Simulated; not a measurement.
# SiHCl (triplet): the correlation ladder at distance Cl1–H2 along a hydrogen transfer = 1.447 Å, 6-31G, part 2 of 2

Gaussian basis; 6-31G, core rule «outside noble gas», up to 10 orbitals frozen. The steps go on from the part before.

### 12 CASSCF and NEVPT2, 4 electrons in 4 orbitals

The input, in.yaml:

```yaml
crystal:
  periodic: [false, false, false]
  atoms:
    - {symbol: Cl, position_ang: [0.000000, 0.000000, -1.519667]}
    - {symbol: H, position_ang: [0.000000, 0.000000, -0.072667]}
    - {symbol: Si, position_ang: [0.000000, 0.000000, 1.592333]}
basis:
  gaussian: {orbitals: 6-31G}
magnetization: {spin_polarized: false, initial_magnetization: 2}
correlation: {method: sc_nevpt2, electrons: outside_noble_gas, active_space: {window: {electrons: 4, orbitals: 4}}}
```

Launch:

```bash
$ dft run in.yaml --threads 1 --pin off --events-out ev --progress --plain --max-ram 3968MiB --backend cpu
```

Standard output:

```text
Functional definition: HF
  name "HF"
  cite "Fock, Z. Phys. 61, 126 (1930) doi:10.1007/BF01340294"
  parent pbe
  exchange = exact_x
  correlation = 0
312 factors; integrals over basis functions are off by at most 2.9e-4 eV
mean field evaluation 1: about -20375.7860 eV, gradient 1.2e1 eV
mean field evaluation 2: about -20375.7890 eV, gradient 1.2e1 eV
mean field evaluation 4: about -20376.7634 eV, gradient 8.0e-1 eV
mean field evaluation 8: about -20376.7721 eV, gradient 2.6e-3 eV
mean field evaluation 16: about -20376.7721 eV, gradient 1.2e-4 eV
mean field evaluation 32: about -20376.7669 eV, gradient 1.7e-1 eV
mean field -20376.77210643 eV, -748.8325630391 hartree, gradient 6.5e-6 eV, S^2 2.000000; 9 other end points of the search recorded, 0 dependent functions left out
reference -20376.77210643 eV, -748.8325630391 hartree; 17, 15 occupied and 11, 13 virtual orbitals, 312 factors
state -20377.25669985 eV, -748.8503715189 hartree
state -20377.25669985 eV, -748.8503715189 hartree; corrected -20378.85503951 eV, -748.9091094179 hartree
Total energy: -20378.85503951 eV, -748.9091094179 hartree
```

Run time: 1.1 s. Hardware: 1 thread of AMD EPYC 7R13, shared host.

From the report: 18 determinants; active occupations 1.97, 1.00, 1.00, 0.03.

### 13 CASSCF and MRCISD+Q, 12 electrons in 9 orbitals

Edit in.yaml of step 12 so:

```diff
@@ -9,2 +9,2 @@
 magnetization: {spin_polarized: false, initial_magnetization: 2}
-correlation: {method: sc_nevpt2, electrons: outside_noble_gas, active_space: {window: {electrons: 4, orbitals: 4}}}
+correlation: {method: fic_mrcisd_q, electrons: outside_noble_gas, active_space: {window: {electrons: 12, orbitals: 9}, shells: [{species: Cl, l: s, shell: 3}, {species: Cl, l: p, shell: 3}, {species: H, l: s, shell: 1}, {species: Si, l: s, shell: 3}, {species: Si, l: p, shell: 3}]}}
```

The command is unchanged.

Standard output, cut to the lines that bear on the results:

```text
Functional definition: HF
  name "HF"
  cite "Fock, Z. Phys. 61, 126 (1930) doi:10.1007/BF01340294"
  parent pbe
[...]
538 factors; integrals over basis functions are off by at most 7.4e-8 eV
[...]
mean field -20376.77222487 eV, -748.8325673915 hartree, gradient 6.5e-6 eV, S^2 2.000000; 8 other end points of the search recorded, 0 dependent functions left out
reference -20376.77222487 eV, -748.8325673915 hartree; 17, 15 occupied and 11, 13 virtual orbitals, 538 factors
state -20377.76751642 eV, -748.8691436815 hartree
contracted CI cycle   1: correlation 0.00000000 eV, 0.0000000000 hartree, residual 8.83e0 eV
contracted CI cycle   2: correlation -1.41831108 eV, -0.0521219710 hartree, residual 1.76e0 eV
contracted CI cycle   3: correlation -1.48511441 eV, -0.0545769480 hartree, residual 4.04e-1 eV
contracted CI cycle   4: correlation -1.48867235 eV, -0.0547076999 hartree, residual 8.94e-2 eV
contracted CI cycle   5: correlation -1.48884783 eV, -0.0547141487 hartree, residual 1.95e-2 eV
contracted CI cycle   6: correlation -1.48885515 eV, -0.0547144177 hartree, residual 4.02e-3 eV
contracted CI cycle   7: correlation -1.48885548 eV, -0.0547144297 hartree, residual 8.09e-4 eV
state -20377.76751642 eV, -748.8691436815 hartree; corrected -20379.30463166 eV, -748.9256316246 hartree
Total energy: -20379.30463166 eV, -748.9256316246 hartree
Checks for a lower state left out: starts, orbital_swaps
```

Run time: 3.9 s. Hardware: 1 thread of AMD EPYC 7R13, shared host; peak memory 0.35 GiB.

From the report: 1,760 determinants; active occupations 2.00, 2.00, 2.00, 1.98, 1.95, 1.00, 1.00, 0.04, 0.03.

### 14 CASSCF and MRCISD+Q(relaxed), 12 electrons in 9 orbitals

The input, in.yaml:

```yaml
crystal:
  periodic: [false, false, false]
  atoms:
    - {symbol: Cl, position_ang: [0.000000, 0.000000, -1.519667]}
    - {symbol: H, position_ang: [0.000000, 0.000000, -0.072667]}
    - {symbol: Si, position_ang: [0.000000, 0.000000, 1.592333]}
basis:
  gaussian: {orbitals: 6-31G}
magnetization: {spin_polarized: false, initial_magnetization: 2}
correlation: {method: fic_mrcisd_q_relaxed, electrons: outside_noble_gas, active_space: {window: {electrons: 12, orbitals: 9}, shells: [{species: Cl, l: s, shell: 3}, {species: Cl, l: p, shell: 3}, {species: H, l: s, shell: 1}, {species: Si, l: s, shell: 3}, {species: Si, l: p, shell: 3}]}}
```

Launched as before.

Standard output, cut to the lines that bear on the results:

```text
Functional definition: HF
  name "HF"
  cite "Fock, Z. Phys. 61, 126 (1930) doi:10.1007/BF01340294"
  parent pbe
[...]
538 factors; integrals over basis functions are off by at most 7.4e-8 eV
[...]
mean field -20376.77222487 eV, -748.8325673915 hartree, gradient 6.5e-6 eV, S^2 2.000000; 8 other end points of the search recorded, 0 dependent functions left out
reference -20376.77222487 eV, -748.8325673915 hartree; 17, 15 occupied and 11, 13 virtual orbitals, 538 factors
state -20377.76751642 eV, -748.8691436815 hartree
contracted CI cycle   1: correlation 0.00000000 eV, 0.0000000000 hartree, residual 8.83e0 eV
contracted CI cycle   2: correlation -1.41831108 eV, -0.0521219710 hartree, residual 1.84e0 eV
contracted CI cycle   3: correlation -1.49080264 eV, -0.0547859864 hartree, residual 5.18e-1 eV
contracted CI cycle   4: correlation -1.49674926 eV, -0.0550045208 hartree, residual 1.77e-1 eV
contracted CI cycle   5: correlation -1.49737757 eV, -0.0550276109 hartree, residual 6.72e-2 eV
contracted CI cycle   6: correlation -1.49747981 eV, -0.0550313681 hartree, residual 2.59e-2 eV
contracted CI cycle   7: correlation -1.49749839 eV, -0.0550320509 hartree, residual 1.46e-2 eV
contracted CI cycle   8: correlation -1.49750505 eV, -0.0550322956 hartree, residual 8.27e-3 eV
contracted CI cycle   9: correlation -1.49750673 eV, -0.0550323573 hartree, residual 3.73e-3 eV
contracted CI cycle  10: correlation -1.49750703 eV, -0.0550323684 hartree, residual 1.41e-3 eV
state -20377.76751642 eV, -748.8691436815 hartree; corrected -20379.31420816 eV, -748.9259835547 hartree
Total energy: -20379.31420816 eV, -748.9259835547 hartree
Checks for a lower state left out: starts, orbital_swaps
```

Wall time 4.1 s (1 thread of AMD EPYC 7R13, shared host); peak memory 0.36 GiB.

From the report: 1,760 determinants; active occupations 2.00, 2.00, 2.00, 1.98, 1.95, 1.00, 1.00, 0.04, 0.03.

### 15 CASSCF and NEVPT2, 12 electrons in 9 orbitals

The input, in.yaml:

```yaml
crystal:
  periodic: [false, false, false]
  atoms:
    - {symbol: Cl, position_ang: [0.000000, 0.000000, -1.519667]}
    - {symbol: H, position_ang: [0.000000, 0.000000, -0.072667]}
    - {symbol: Si, position_ang: [0.000000, 0.000000, 1.592333]}
basis:
  gaussian: {orbitals: 6-31G}
magnetization: {spin_polarized: false, initial_magnetization: 2}
correlation: {method: sc_nevpt2, electrons: outside_noble_gas, active_space: {window: {electrons: 12, orbitals: 9}, shells: [{species: Cl, l: s, shell: 3}, {species: Cl, l: p, shell: 3}, {species: H, l: s, shell: 1}, {species: Si, l: s, shell: 3}, {species: Si, l: p, shell: 3}]}}
```

Launched as before.

Standard output:

```text
Functional definition: HF
  name "HF"
  cite "Fock, Z. Phys. 61, 126 (1930) doi:10.1007/BF01340294"
  parent pbe
  exchange = exact_x
  correlation = 0
538 factors; integrals over basis functions are off by at most 7.4e-8 eV
mean field evaluation 1: about -20375.7860 eV, gradient 1.2e1 eV
mean field evaluation 2: about -20375.7891 eV, gradient 1.2e1 eV
mean field evaluation 4: about -20376.7634 eV, gradient 8.0e-1 eV
mean field evaluation 8: about -20376.7722 eV, gradient 2.6e-3 eV
mean field evaluation 16: about -20376.7722 eV, gradient 1.4e-4 eV
mean field evaluation 32: about -20376.7722 eV, gradient 7.8e-2 eV
mean field -20376.77222487 eV, -748.8325673915 hartree, gradient 6.5e-6 eV, S^2 2.000000; 8 other end points of the search recorded, 0 dependent functions left out
reference -20376.77222487 eV, -748.8325673915 hartree; 17, 15 occupied and 11, 13 virtual orbitals, 538 factors
state -20377.76751642 eV, -748.8691436815 hartree
state -20377.76751642 eV, -748.8691436815 hartree; corrected -20378.93624264 eV, -748.9120935779 hartree
Total energy: -20378.93624264 eV, -748.9120935779 hartree
Checks for a lower state left out: starts, orbital_swaps
```

Wall time 2.3 s (1 thread of AMD EPYC 7R13, shared host).

From the report: 1,760 determinants; active occupations 2.00, 2.00, 2.00, 1.98, 1.95, 1.00, 1.00, 0.04, 0.03.

### 16 Full CI

The input, in.yaml:

```yaml
crystal:
  periodic: [false, false, false]
  atoms:
    - {symbol: Cl, position_ang: [0.000000, 0.000000, -1.519667]}
    - {symbol: H, position_ang: [0.000000, 0.000000, -0.072667]}
    - {symbol: Si, position_ang: [0.000000, 0.000000, 1.592333]}
basis:
  gaussian: {orbitals: 6-31G}
magnetization: {spin_polarized: false, initial_magnetization: 2}
correlation: {method: fci, electrons: outside_noble_gas}
```

Launch:

```bash
$ dft run in.yaml --threads 2 --pin off --events-out ev --progress --plain --max-ram 23808MiB --backend cuda --devices 0, --max-vram 18GiB
```

Standard output, cut to the lines that bear on the results:

```text
Functional definition: HF
  name "HF"
  cite "Fock, Z. Phys. 61, 126 (1930) doi:10.1007/BF01340294"
  parent pbe
[...]
538 factors; integrals over basis functions are off by at most 7.4e-8 eV
[...]
mean field -20376.77222487 eV, -748.8325673915 hartree, gradient 6.5e-6 eV, S^2 2.000000; 9 other end points of the search recorded, 0 dependent functions left out
[...]
determinant -20376.77222487 eV, -748.8325673915 hartree, with singles and doubles -20379.27661275 eV, -748.9246019486 hartree
determinant -20376.32264264 eV, -748.8160455494 hartree, with singles and doubles -20378.94967577 eV, -748.9125872363 hartree
determinant -20376.77222487 eV, -748.8325673915 hartree, with singles and doubles -20379.27675063 eV, -748.9246070157 hartree
determinant -20376.32264264 eV, -748.8160455494 hartree, with singles and doubles -20378.94951003 eV, -748.9125811457 hartree
10 core orbitals not correlated: weight in the atoms' cores, before any rotation towards them, 1.000 or more for the frozen orbitals, at most 0.000 for the correlated occupied ones
reference -20376.77222487 eV, -748.8325673915 hartree; 7, 5 occupied and 11, 13 virtual orbitals, 538 factors
state -20379.32448273 eV, -748.9263611381 hartree
Total energy: -20379.32448273 eV, -748.9263611381 hartree
```

It took 15 s on 1 × H100 (card shared with other runs) with 2 threads of AMD EPYC 7R13, shared host; peak host memory 0.82 GiB.

From the report: 86,155,328 determinants, symmetry B1.

### 17 How many determinants matter

Natural occupations of the FCI state about the gap (report; correlated orbitals 2 to 11): 1.987, 1.985, 1.970, 1.939, 1.002, 0.998, 0.039, 0.034, 0.012, 0.012. The count of effectively unpaired electrons, Σ n²(2 − n)², is 2.03; a single determinant of this spin has 2.

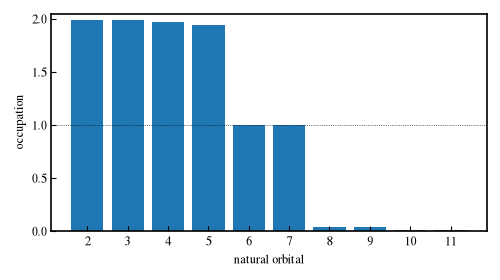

Natural occupations of the FCI state.

### 18 The ladder

The yardstick is full CI for this spin, exact in this basis with these frozen cores. Rows without a time come out of other runs: HF, MP2 and CCSD of CCSD(T), CCSDT of CCSDT(Q), CASSCF and MRCISD of the multireference runs.

Differences are taken before rounding.

```csv
method,energy from the lowest RHF (meV),from FCI (meV),time
RHF,0.0,+2552.4,
UHF,-95.1,+2457.3,
RMP2,-1999.6,+552.8,
UMP2,-1974.0,+578.4,
CISD,-2398.6,+153.8,1 s
RCCSD,-2504.5,+47.9,
UCCSD,-2506.7,+45.7,
RCCSD(T),-2540.6,+11.8,1.7 s
UCCSD(T),-2540.7,+11.7,1.4 s
BCCD(T),-2540.4,+12.0,1.3 s
RCCSDT,-2550.6,+1.7,
UCCSDT,-2550.9,+1.5,
RCCSDT(Q),-2551.9,+0.4,5.5 s
UCCSDT(Q),-2552.4,0.0,4.5 s
RCCSDTQ,-2552.3,+0.1,21 s (GPU)
UCCSDTQ,-2552.4,-0.1,33 s (GPU)
CASSCF pair,-484.6,+2067.8,
NEVPT2 pair,-2082.9,+469.4,1.1 s
MRCISD pair,-2432.1,+120.2,
MRCISD+Q pair,-2540.2,+12.2,1.6 s
CASSCF valence,-995.4,+1557.0,
NEVPT2 valence,-2164.1,+388.2,2.3 s
MRCISD valence,-2484.3,+68.1,
MRCISD+Q valence,-2532.5,+19.9,3.9 s
MRCISD+Q(relaxed) valence,-2542.1,+10.3,4.1 s
FCI,-2552.4,0,15 s (GPU)
```

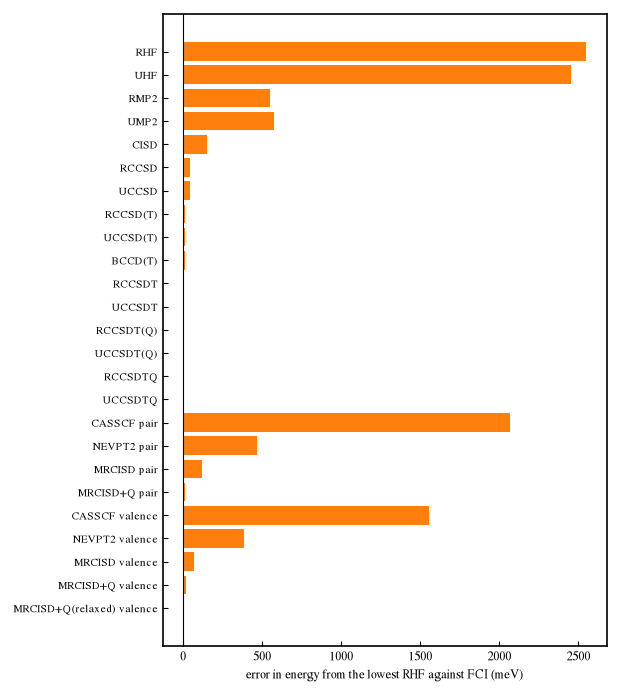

Error of each method against FCI.

Some runs used a GPU and others CPU threads alone; cost is compared among the CPU runs only.

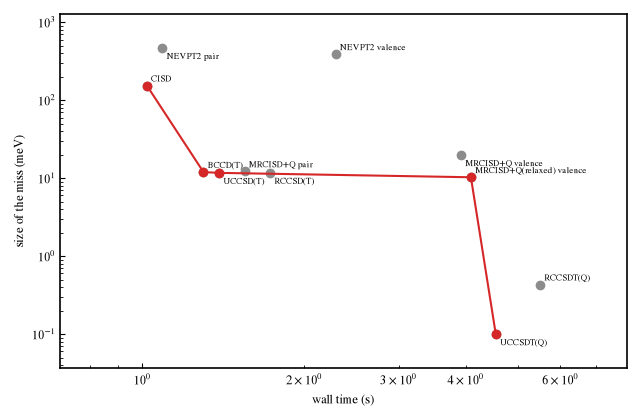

Accuracy for the time spent; red marks the levels that beat every quicker one drawn. Misses under 0.1 meV are drawn at that value. Times are from a shared host.

### 19 What came out

What follows sums up all 2 parts.

| quantity | value |
| --- | --- |
| FCI below the RHF energy | -2.5524 eV |
| RMP2 from FCI | +552.8 meV |
| UMP2 from FCI | +578.4 meV |
| RCCSD from FCI | +47.9 meV |
| RCCSD(T) from FCI | +11.8 meV |
| UCCSD(T) from FCI | +11.7 meV |
| RCCSDT(Q) from FCI | +0.4 meV |
| UCCSDT(Q) from FCI | 0.0 meV |
| NEVPT2 pair from FCI | +469.4 meV |
| MRCISD+Q pair from FCI | +12.2 meV |
| NEVPT2 valence from FCI | +388.2 meV |
| levels within 1 kcal/mol (43 meV) | RCCSD(T), UCCSD(T), BCCD(T), RCCSDT, UCCSDT, RCCSDT(Q), UCCSDT(Q), RCCSDTQ, UCCSDTQ, MRCISD+Q pair, MRCISD+Q valence, MRCISD+Q(relaxed) valence |
| T1 diagnostic | 0.016 |
| effectively unpaired electrons | 2.03 |

What this shows: RCCSD(T) lands +11.8 meV from the yardstick (0.5 % of the correlation energy). One determinant dominates. Of the multireference levels listed MRCISD+Q(relaxed) valence comes nearest in total energy (+10.3 meV), which doesn't show that its space is the better one. These misses are within one basis, not against nature; the frozen cores of restricted and unrestricted runs differ, which can shift their rows.

For cost: UCCSDT(Q) gets within 0.0 meV in 4.5 s; the quickest level in the cost chart, CISD, takes 1 s and misses by 153.8 meV.
